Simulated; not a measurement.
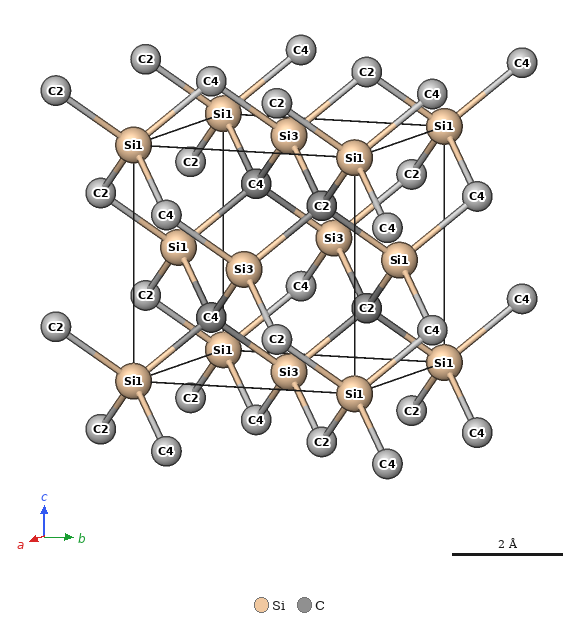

The structure (ball-and-stick view of the cell 2 times as large as that of the calculation, set on its symmetry axes, seen slightly off an axis; neighbours outside the cell are drawn fainter; atoms are numbered from 1 in the order of the input). Near neighbours in the crystal (not all of them lie inside the picture): Si has 4 C at 1.89 Å; C has 4 Si at 1.89 Å.

## Run report: SiC, single-point calculation

System: SiC (F-43m, 4 atoms in the cell).
Method: DFT PBEsol, scalar-relativistic, plane waves, PAW, no spin polarisation.

The structure derives from an entry of the Crystallography Open Database. It belongs to a series of runs on one base structure; here: bulk in the cell of the (1 1 0) plane. Figures and captions count atoms from 1; the log counts them from 0 in places.

**Input file**
```yaml
crystal:
  lattice:
    - [3.0807515617, 0.0, 0.0]
    - [0.0, 4.3568406408, 0.0]
    - [0.0, 0.0, 3.0807515617]
  atoms:
    - { symbol: Si, position: [0.0, 0.0, 0.0] }
    - { symbol: C, position: [1.0, 0.75, 0.5] }
    - { symbol: Si, position: [0.5, 0.5, 0.5] }
    - { symbol: C, position: [0.5, 0.25, 1.0] }
basis:
  ecutwfc: 420
kpoints:
  mp_grid: { grid: [10, 6, 12] }
hamiltonian:
  xc: pbesol
scf:
  occupations: { method: gaussian, width: 0.05 }
output:
  forces: true
  stress: true
  eigenvalues: true
```

Launch command:
```bash
dft run input.yaml --threads 2 --pin off --max-ram 5120MiB --backend cpu --events-out ev --progress --plain --runs-dir out
```

**What the program printed**
```
Warning: crystal.symmetry: narrowed to the stabiliser of the k-point mesh — unitary ops 16 → 8; excluded 8 operations that carry a point of the 10×6×12 mesh (shift [0, 0, 0]) off the mesh (the run samples exactly the mesh kpoints.mp_grid names, as under crystal.symmetry.detect: false, and its converged state has the mesh's symmetry, not the crystal's; ε∞, the Born charges and the force constants of a linear response (`dielectric:` by the response, `phonons.method: dfpt`) are averaged over those of the crystal's operations that the state keeps within a tolerance, where `mesh_tensors`, `unaveraged_element` or `gamma_mean_max_change_ev_ang2` stands beside them; a row that `dielectric.field_direction` solves alone is averaged likewise, with nothing beside; a Γ-centred mesh of equal divisions is mapped onto itself by every operation and keeps the whole group, as does a half-shifted one under kpoints.further_shifts: images)
Engine: dft, x86_64-unknown-linux-gnu
Pseudopotentials: kind: paw
Pseudopotential: Si, paw, valence charge 4, recommended cutoff 420 eV (normal), Si.paw
Pseudopotential: C, paw, valence charge 4, recommended cutoff 420 eV (normal), C.paw
Functional definition: PBEsol
  exchange = pbesol_x
  correlation = pbesol_c
Crystal: 4 atoms, lattice volume = 41.351 Å³
Basis set: ecut = 420 eV, 823 PW (Γ), exchange–correlation on 48×60×48 points (8 copies of the dense FFT grid, shifted against one another)
Bands: 12, of which v1, the nominal top of the filled ones, is band 8 counted from 1 (7 counted from 0)
Symmetry: 8 space group operations
k-points: 168 of 720 (time reversal used)
Non-local potential: Si, projectors of the file, l = 0: 2, l = 1: 2, l = 2: 2
Non-local potential: C, projectors of the file, l = 0: 2, l = 1: 2, l = 2: 1
PAW form: soft (Blöchl's): semilocal exchange-correlation on the pseudo side does not see the compensation charge
PAW frozen core: Si, regenerated for the run's functional, and the local potential with it (the file was generated under x = pbe(κ = 0.804, μ = 0.2195149727645171), c = pbe(β = 0.06672455060314922))
PAW frozen core: C, regenerated for the run's functional, and the local potential with it (the file was generated under x = pbe(κ = 0.804, μ = 0.2195149727645171), c = pbe(β = 0.06672455060314922))
PAW one-centre angular grid: Si, 110 points (default); XC on 64 Gauss nodes
PAW one-centre angular grid: C, 110 points (default); XC on 64 Gauss nodes
Initial density: superposition of atomic densities (neutral atoms: chi_scale 0, normalization atom), corrected by the library's trained network
Initial wavefunctions: pseudopotential atomic-orbital guess
Functional: x = pbesol(κ = 0.804, μ = 0.12345679012345678), c = pbesol(β = 0.046)
SCF iter   1: F=—  HF=-1737.421915 eV  |F-HF|=—  |Δ(HF+E_count)|=         —  Δρ=8.16e-3  dr2=3.32e-2  ethr=1.77e-3  ⟨swp⟩=5.2  Hψ=13271  notcnv=0
preconditioner: auto → none  [insulator: Δε(μ)=1.137 eV  Ē_g=11.874 eV  σ=0.050 eV  W_gap=1.00  n_scr=6 (ndim 8)  ℏωp=23.1 eV  f_vac=0.000  D(μ)=0.00/eV (n_scr^D=0)  ε∞_Penn≈4.8]
SCF iter   2: F=—  HF=-1737.412825 eV  |F-HF|=—  |Δ(HF+E_count)|=   9.09e-3  Δρ=2.30e-3  dr2=1.78e-3  ethr=2.07e-4  ⟨swp⟩=2.6  Hψ=5080  notcnv=0
SCF iter   3: F=—  HF=-1737.412343 eV  |F-HF|=—  |Δ(HF+E_count)|=   4.81e-4  Δρ=7.27e-4  dr2=1.42e-4  ethr=1.12e-5  ⟨swp⟩=2.0  Hψ=3079  notcnv=0
SCF iter   4: F=—  HF=-1737.412350 eV  |F-HF|=—  |Δ(HF+E_count)|=   6.49e-6  Δρ=1.01e-4  dr2=1.81e-6  ethr=8.85e-7  ⟨swp⟩=2.0  Hψ=3360  notcnv=0
SCF iter   5: F=—  HF=-1737.412360 eV  |F-HF|=—  |Δ(HF+E_count)|=   9.87e-6  Δρ=9.29e-6  dr2=2.85e-8  ethr=1.13e-8  ⟨swp⟩=2.4  Hψ=3444  notcnv=0
SCF iter   6: F=-1737.412360 eV  HF=-1737.412360 eV  |F-HF|=2.14e-10  |Δ(HF+E_count)|=   6.20e-9  Δρ=2.57e-6  dr2=1.69e-9  ethr=1.78e-10  ⟨swp⟩=2.0  Hψ=6951  notcnv=0
SCF 1 converged in 6 iterations: F = -1737.412360 eV  dr2 = 1.69e-9
  greatest PAW one-centre occupation: 0.643 electrons in one spin orbital (limit 2), on the C atom at site 3 (counted from 0), in its partial waves of l = 0
```

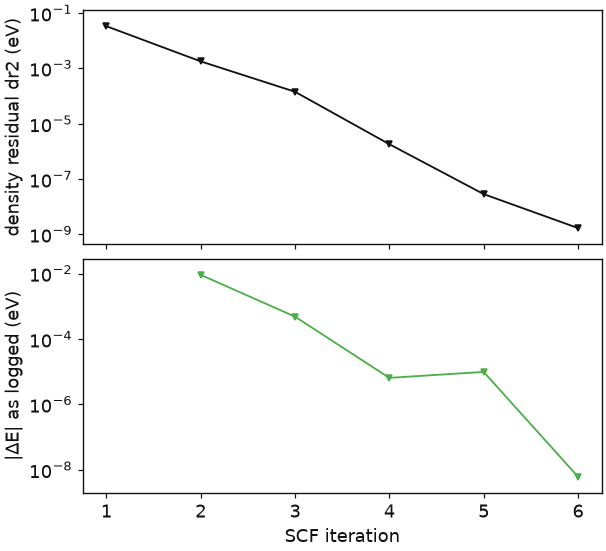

Convergence of the self-consistent field: density residual dr2 and size of the energy change against the SCF iteration. The residual falls at every step.

```
SCF converged after 6 iterations
Free energy (F): -1737.412360 eV
Harris-Foulkes:  -1737.412360 eV  (|F-HF|=2.14e-10)
Internal energy: -1737.412360 eV  (E = F + TS)
E sigma→0 (E₀):  -1737.412360 eV
Fermi energy:    10.049770 eV
--- Per-component energies (eV) ---
  E_band       = 56.269145
  E_kinetic    = 270.585414
  E_local      = -207.483271  (includes V_loc(G=0)·N_el)
  E_nonlocal   = 103.981445
  E_hartree    = 63.053576
  E_xc         = -209.246459
  E_vxc        = -218.304461  (∫ρ·V_xc dr)
  E_paw        = -1188.689287  (= ΣΔE_a)
  E_vpaw       = -18.616915  (= ΣTr[D̂ρ^β])
  E_aug_tail   = 0.000022  (compensation charges beyond the density's cutoff)
  E_ewald      = -569.719123
  E_core_change = 0.105322  (= ΣΔE_core)
  E_smearing   = -0.000000  (= −TS)
  E_closure    = -0.000000  (closes the sum)
  Σ components = -1737.412360   (vs F -1737.412360, Δ=0.00e0)
--- Forces (eV/Å), atoms counted from 1 ---
  atom   1  Si     0.00000000     0.00004514     0.00000000
  atom   2  C      0.00000000    -0.00004503    -0.00000000
  atom   3  Si     0.00000000     0.00004514     0.00000000
  atom   4  C      0.00000000    -0.00004503    -0.00000000
  max |Σ_I F_I| component: 2.15e-7 eV/Å
--- Stress (GPa, compression-positive) ---
       -0.001550       0.000000       0.000000
        0.000000      -0.003946      -0.000000
        0.000000      -0.000000      -0.003268
  P = ⅓ Tr σ = -0.0029 GPa (-0.029 kbar)
--- Band table (eV; the first three rows and the last of 168) ---
  k-point 0: bands = ["-5.9992", "-0.9282", "1.5914", "6.2175", "6.2175", "9.4282", "9.4282", "9.4282", "10.6713", "13.6324", "15.6048", "16.6765"]
  k-point 1: bands = ["-5.9081", "-0.9011", "1.6646", "5.6730", "6.2863", "8.9861", "9.2427", "9.4199", "11.0740", "14.0751", "15.8197", "16.6441"]
  k-point 2: bands = ["-5.6365", "-0.8560", "1.8668", "4.6256", "6.4887", "7.9523", "8.7121", "9.3809", "11.7605", "15.3597", "16.1404", "16.6204"]
  k-point 167: bands = ["-0.6884", "-0.6884", "2.3857", "2.3857", "4.3764", "4.3764", "4.6820", "4.6820", "14.5494", "14.5494", "18.7984", "18.7984"]
```

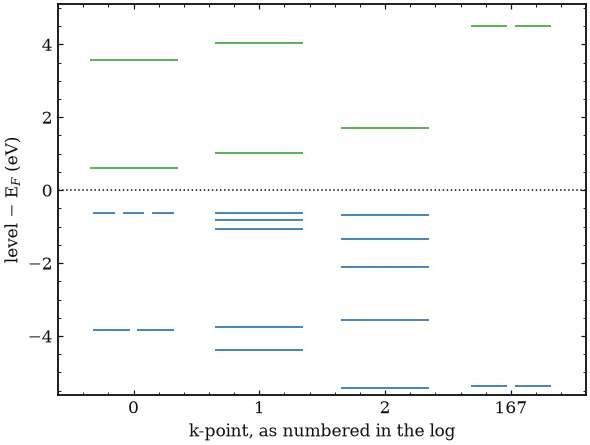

Kohn–Sham levels near the Fermi level (dotted) at the few k-points that the log prints; levels within 0.02 eV of each other stand side by side. Among these points the highest filled and lowest empty levels are 1.24 eV apart, which is the gap on the mesh.

**Key numbers**

- outcome: converged
- space group (tolerance 0.01 Å): F-43m (216)
- electrons treated: 16
- free energy: −1737.4124 eV
- Fermi energy: 10.050 eV
- gap on the k-point mesh: 1.24 eV
- pressure: 0.00 GPa
- largest force (length of the vector): under 0.001 eV/Å
- hardware: 2 threads of AMD EPYC (Zen 3), 32 GiB of memory available, shared host
- wall time: 4.7 s (CPU time 9 s)
- peak memory: 0.43 GiB

**Remarks**

Warnings of the run: the k-point mesh lowers the symmetry that the run can use.
